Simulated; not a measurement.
# V_O in SiO2 (P3_221), charge +1, part 2 of 2

Aim: the structure, spin and electronic states of V_O in SiO2 (P3_221) with charge +1. The model is a cell of 72 host atoms with 1 O taken out.

Plane-wave PAW DFT, PBEsol; relaxation and single points of a defect supercell at fixed charge in a uniform background.

So far: The structure; Relaxing the atoms, PBEsol.

## Step 3: Levels and charges at this geometry

Level of this step: plane-wave PAW DFT, PBEsol; single point of a charged defect supercell on the structure relaxed with PBEsol.

The relaxed structure is kept and the sampling changed to a 2×2×2 shifted mesh. This run also reports how far each state near the gap is spread, and the spin density at the nuclei.

The sampling is now a 2×2×2 shifted mesh.

Input file qp1_M1.point/input.yaml:

```yaml
crystal:
  checkpoint: "../qp1_M1.relax.run"
  host: checkpoint
total_charge: 1
basis:
  ecutwfc: 420
  xc_grid: 2
hamiltonian:
  xc: pbesol
kpoints:
  mp_grid: { grid: [2, 2, 2], shift: [0.5, 0.5, 0.5] }
magnetization:
  spin_polarized: true
  initial_magnetization: 1
  spin_locking: { lock_magnetization: hard }
scf:
  occupations: { method: fermi_dirac, width: 0.01 }
  max_iter: 80
output:
  forces: true
  eigenvalues: true
  charged_corrections:
    epsilon: [2.49, 2.49, 2.52]
    static_epsilon: [4.62, 4.62, 4.85]
    defect_position: [0.293451, 0.427731, 0.440576]
  eigenstates: { localisation: true }
  populations: true
  efg: {}
  band_densities: [{ bands: [v1, v1] }, { bands: [c1, c1] }]
  write_density: true
  write_potential: true
  volumetric_format: npy
  elf: true
checkpoint:
  read: "../qp1_M1.relax.run"
  write: "../qp1_M1.point.run"
  compress: false
  write_wavefunctions: false
  write_every: 100000
```

Command:

```bash
> dft run input.yaml --threads 8 --pin off --max-ram 22609MiB --backend cpu --events-out ev --progress --plain --runs-dir out
```

Numbers of over 12 decimals in the logs are rounded to 6 here.

Log:

```text
[...]
crystal.checkpoint: the structure is that of <dir>, a `relax` run, at its step 9: its result, under pbesol at a charge of 1 e; 71 atoms read, 0 with a starting moment; crystal.structure_sha256 for this input is
[...]
Crystal: 71 atoms, lattice volume = 922.944 Å³
Basis set: ecut = 420 eV, 18049 PW (Γ), exchange–correlation on 144×144×150 points (8 copies of the dense FFT grid, shifted against one another)
Bands: 260, of which v1, the nominal top of the filled ones, is band 189 counted from 1 (188 counted from 0)
Symmetry: 1 space group operations
[...]
k-points: 4 of 8 (time reversal used)
[...]
Stability of the state it starts from, as read at its close in the collinear treatment: not read negative (Ritz values of 1 − χ₀K, real part plus size of imaginary part, from 1.1 to 1.3, by its mixing steps under no symmetry); [...]
Starting moments: Σ|m| = 1 μB on 71 of 71 sites; this step starts from the density that it was given
[...]
iter 1 solved again at ethr=9.14e-8 eV; its pass at ethr=3.10e-3 eV (dr2=3.44e-4 eV) is discarded
[...]
SCF iter   5: F=-41358.123040 eV  HF=-41358.123040 eV  |F-HF|=8.33e-9  |Δ(HF+E_count)|=   3.87e-8  Δρ=7.69e-7 (↑7.57e-7 ↓7.69e-7)  dr2=1.65e-8  dr2_m=7.87e-11  M=1.000 μB ∫|m|=1.034 μB  ethr=2.11e-11  ⟨swp⟩=7.6  Hψ=10820  notcnv=0
SCF 1 converged in 5 iterations: F = -41358.123040 eV  dr2 = 1.65e-8
[...]
SCF converged after 5 iterations
Magnetization: 1.0000 μB (189.0000 up, 188.0000 down)
Absolute magnetization: 1.0374 μB (∫|ρ↑−ρ↓|, with the PAW one-centre terms)
[...]
Per-site moments (μB) at R_I (Å): [(0.000585812, 0.664399), (-3.939941923856534e-6, 0.667122), (0.00137485, 0.664228), [... 68 left out ...]
Free energy (F): -41358.123040 eV
[...]
Internal energy: -41358.123040 eV  (E = F + TS)
E sigma→0 (E₀):  -41358.123040 eV
Fermi energy:    3.441472 (↑ 5.111428, ↓ 3.145350) eV
[...]
--- Forces (eV/Å), atoms counted from 1 ---
  atom   1  Si    -0.00181551    -0.00674820    -0.00350968
  atom   2  Si    -0.00145599    -0.00051282    -0.00052004
  [... 1 atom left out ...]
  atom   4  O     -0.00066198     0.00376355     0.00570551
  [... 1 atom left out ...]
  atom   6  O     -0.00307840     0.00594527     0.00421342
  [... 3 atoms left out ...]
  atom  10  Si     0.00437618    -0.00729040     0.00571961
  [... 3 atoms left out ...]
  atom  14  O      0.00779775     0.00038819    -0.00855118
  [... 1 atom left out ...]
  atom  16  O     -0.01075287     0.00280907    -0.00722923
  [... 3 atoms left out ...]
  atom  20  Si    -0.00667266     0.00094172    -0.00808801
  [... 3 atoms left out ...]
  atom  24  O      0.00065746    -0.00098536     0.00442641
  [... 1 atom left out ...]
  atom  26  O      0.00692450    -0.00254284     0.00568496
  [... 1 atom left out ...]
  atom  28  Si     0.00103743     0.00056527     0.00471270
  [... 6 atoms left out ...]
  atom  35  O      0.00555369     0.00097922     0.00080765
  [... 36 atoms left out ...]
  max |Σ_I F_I| component: 6.76e-5 eV/Å
--- PAW observables at the nuclei: V_zz in 10²¹ V/m², potentials from the cell's mean, atoms counted from 1 ---
  [... 6 lines on atoms farther from the defect left out ...]
  atom   4  O  V_zz =    +9.177628   η = 0.0714   by run symmetry: allowed
            electrostatic potential = -617.848860 V   contact ρ = 2140.936811 e/Å³   contact ρ_s (e/Å³): all electrons +0.396667, valence +0.493647
  [... 2 lines on atoms farther from the defect left out ...]
  atom   6  O  V_zz =    +9.790687   η = 0.1810   by run symmetry: allowed
[...]
atom  10  Si V_zz =    +6.096622   η = 0.0889   by run symmetry: allowed
[...]
atom  14  O  V_zz =    +9.714694   η = 0.4352   by run symmetry: allowed
[...]
atom  16  O  V_zz =    +9.867173   η = 0.3781   by run symmetry: allowed
[...]
atom  20  Si V_zz =    +6.291735   η = 0.1961   by run symmetry: allowed
[...]
atom  24  O  V_zz =    +9.952717   η = 0.2874   by run symmetry: allowed
[...]
atom  26  O  V_zz =    +9.737421   η = 0.1283   by run symmetry: allowed
[...]
atom  28  Si V_zz =    +1.972158   η = 0.7226   by run symmetry: allowed
[...]
atom  35  O  V_zz =    +9.136463   η = 0.2335   by run symmetry: allowed
[...]
F Makov-Payne    = n/a  (the rows are of the electrons' constant alone; dft place-levels tells what screens the charge)
[...]
--- Band table (eV; the first three rows and the last of 8) ---
[...]
[... further k-points left out ...]
--- Löwdin populations: 71 sites ---
  site symbol       q [e]    m [muB]
     0     Si      2.2264     0.0032
     1     Si      2.2286     0.0000
  [... 1 atom left out ...]
     3      O      6.7312     0.0669
  [... 1 atom left out ...]
     5      O      6.7397     0.0487
  [... 3 atoms left out ...]
     9     Si      2.4425     0.3168
  [... 3 atoms left out ...]
    13      O      6.7353     0.0647
  [... 1 atom left out ...]
    15      O      6.7441     0.0259
  [... 3 atoms left out ...]
    19     Si      2.4277     0.2724
  [... 3 atoms left out ...]
    23      O      6.7378     0.0495
  [... 1 atom left out ...]
    25      O      6.7358     0.0343
  [... 1 atom left out ...]
    27     Si      2.2204     0.0027
  [... 6 atoms left out ...]
    34      O      6.7724     0.0008
  [... 36 atoms left out ...]
  spilling = 0.013763 (of n_electrons = 377.000000)
--- Band densities, each state counted as filled ---
  window                                       electrons  max residual (eV)  cut levels
  bands: [v1, v1]                    1.000000 + 1.000000             1.8e-4           0
  bands: [c1, c1]                    1.000000 + 1.000000             1.7e-4           0
```

The job ended after 2.1 min (8 threads of Arm Neoverse V2, shared host; peak memory 7.8 GiB).

Under PBEsol at a 2×2×2 shifted mesh the largest force component on this structure is 0.01 eV/Å.

States next to the filling edge at the first k-point, on the run's own zero (eigenstates.tsv). The participation number counts the atoms that a state is spread over, of 71; bands count from 0.

```
spin  band  energy (eV)  occupation  participation  largest share on  share
down   182        2.078        1.00           34.0               O61   0.07
down   183        2.093        1.00           31.4               O41   0.06
down   184        2.117        1.00           24.0               O67   0.09
down   185        2.167        1.00           36.2               O33   0.05
down   186        2.199        1.00           32.8               O33   0.06
down   187        2.214        1.00           30.1               O71   0.07
down   188        4.077        0.00            5.5              Si10   0.29
down   189        8.211        0.00            6.9              Si20   0.26
down   190        8.773        0.00           66.3               O68   0.02
down   191        9.350        0.00           55.3              Si20   0.04
down   192        9.580        0.00           49.5              Si20   0.06
  up   183        2.087        1.00           32.2                O7   0.06
  up   184        2.114        1.00           24.0               O67   0.09
  up   185        2.164        1.00           35.7               O33   0.05
  up   186        2.196        1.00           33.3               O68   0.05
  up   187        2.212        1.00           30.5               O71   0.07
  up   188        2.812        1.00            7.0              Si10   0.25
  up   189        7.435        0.00            5.2              Si20   0.30
  up   190        8.720        0.00           62.5              Si20   0.03
  up   191        9.202        0.00           29.5              Si20   0.09
  up   192        9.452        0.00           31.6              Si20   0.10
  up   193        9.596        0.00           34.4              Si10   0.08
```

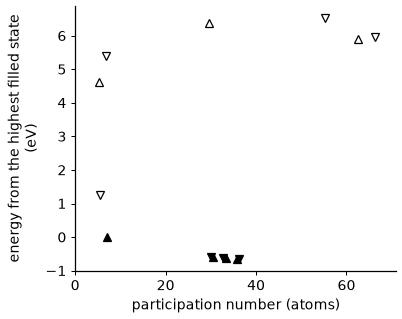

States next to the filling edge at the first k-point: energy against spread. Filled marks are occupied, open marks empty; triangles up and down are the spins.

Under PBEsol at the first k-point of a 2×2×2 shifted mesh, the highest filled state is spin up, spread over 7 of 71 atoms, and the lowest empty one, 1.26 eV above it, is spin down, spread over 5 of 71 atoms.

Löwdin populations of the atoms near the centre, and their excess over far atoms of the same element, which can also hold differences between inequivalent host sites (the log counts sites from 0):

```
atom  distance from the centre (Å)  electrons  excess
Si20                          1.56      2.428   0.200
Si10                          1.66      2.442   0.215
 O24                          2.26      6.738  -0.031
 O14                          2.49      6.735  -0.033
 O16                          2.51      6.744  -0.024
 O26                          2.57      6.736  -0.033
  O4                          2.57      6.731  -0.037
  O6                          2.71      6.740  -0.029
```

The largest moments in the atoms' spheres: O4 0.05, O14 0.05, O6 0.04, O24 0.04, Si10 0.03, Si20 0.03 μB.

Isotropic hyperfine couplings from the contact spin densities (Fermi contact term with core polarisation, no dipolar part), the largest:

```
atom  isotope  distance from the centre (Å)  contact spin density (e/Å³)  A (MHz)
Si10     29Si                          1.66                         2.44   -320.7
Si20     29Si                          1.56                         1.96   -258.3
  O6      17O                          2.71                        0.513    -46.1
 O16      17O                          2.51                        0.444    -39.9
  O4      17O                          2.57                        0.397    -35.6
 O26      17O                          2.57                        0.356    -32.0
 O24      17O                          2.26                        0.329    -29.6
 O14      17O                          2.49                        0.274    -24.6
Si45     29Si                          4.15                       0.0956    -12.6
 Si3     29Si                          4.24                       0.0920    -12.1
```

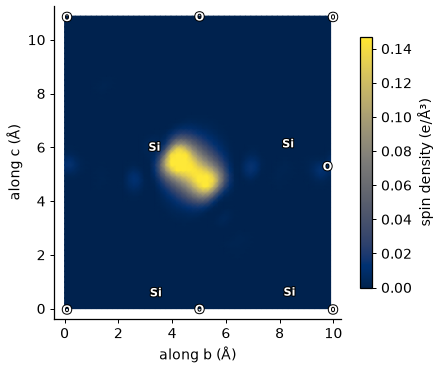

Spin density in the bc plane at fractional x = 0.294, through the centre, with atoms of Si and O within 0.45 Å of it.

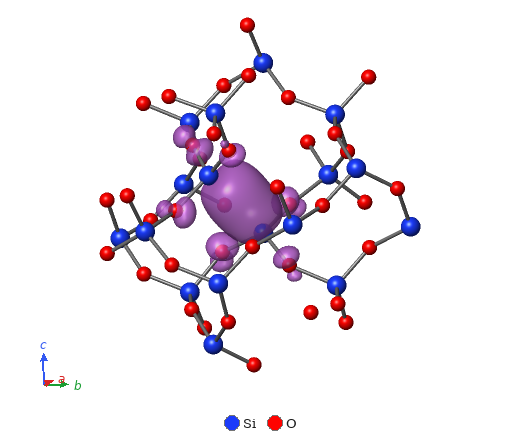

Surface of spin density = 0.025 e/Å³, which holds about 70 % of the integral of its size. Atoms within 5.5 Å of the centre are drawn. Bonds to atoms that aren't drawn are left out.

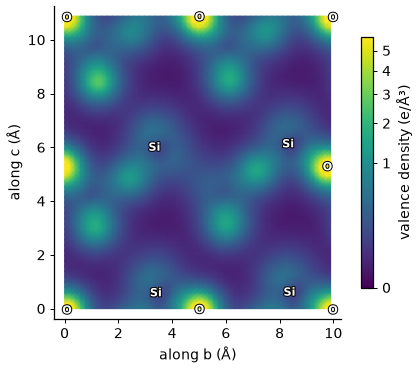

Valence density in the bc plane at fractional x = 0.294, through the centre, with atoms of Si and O within 0.45 Å of it. It is the smooth field of the valence electrons, not physical close to the nuclei. The colour scale is stretched toward low values.

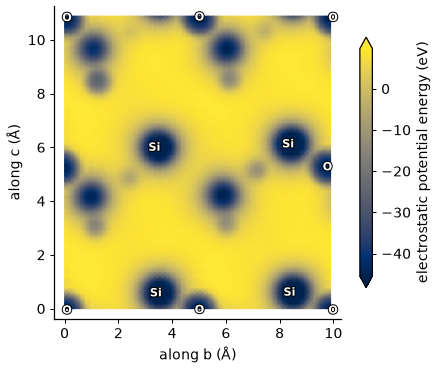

Electrostatic potential energy in the bc plane at fractional x = 0.294, through the centre, with atoms of Si and O within 0.45 Å of it. With pseudopotentials it is smooth inside the atoms' cores, unlike the true potential.

From the caveats of place-levels on the PBEsol run of this state at a 2×2×2 shifted mesh, each cut to its opening words:

- charge +1 (1 μB): its displacements don't fall off away from the defect: farther atoms stand 0.043 Å off the host's places
- charge +1 (1 μB): flagged: stability check not made

## Step 4: What came out

```yaml
charge: +1
total_moment: 1.00 μB, locked in the input
energy_gained_in_the_first_finished_relaxation_of_this_state_as_set_up: 3.58 eV, from the randomly displaced start
largest_displacement_from_the_ideal_sites: 0.44 Å
atoms_nearest_to_the_centre: Si 1.56, Si 1.66, O 2.26, O 2.49, O 2.51, O 2.57, O 2.57 Å
highest_filled_state_at_the_first_k_point: spin up, spread over 7 of 71 atoms
lowest_empty_state_at_the_first_k_point: 1.26 eV above it, spin down, spread over 5 of 71 atoms
largest_contact_hyperfine_coupling: -321 MHz (29Si, Si10)
```

In words: At charge +1 the cell relaxes by 3.58 eV from its start (a figure that depends in part on that start) in its first finished relaxation; after the last one (PBEsol) atoms stand up to 0.44 Å from the ideal sites; at the first k-point the highest filled state is spread over 7 of 71 atoms and the lowest empty one lies 1.26 eV above it. place-levels (PBEsol) holds charge +1 at 1 μB, and puts (+2/+1) at 2.60 eV (no change of the lowest state) and (+1/0) at 0.42 eV (no change of the lowest state) above the valence top, with a gap of 5.72 eV. The energy fell by 3.578 eV from the randomly displaced start; against the sites as typed, O24 ends farthest off, by 0.44 Å. Against a neutral run at the same places, place-levels reads the difference in charge as narrow (1.07 Å where it is widest against the cell, wide from 1.48 Å); the carrier so read can be that of either run. Keep in mind: PBEsol makes the gap too small and tends to spread out bound carriers.

[Logs are printed without paths, hosts, clocks, repeated set-up lines and the standing remarks that a program may print on its own settings, such as how far it seeks lower states.]

[Hosts, paths, dates, database ids (printed as entryN), source tags and the programs' standing remarks are cut or masked in the printed files.]

[A defect's name tells the site on which it was built; relaxed atoms can leave that site.]

[For some hosts the program warned that the k-mesh of the response run may be too coarse for force constants and the static dielectric constant; such warnings are not shown here.]
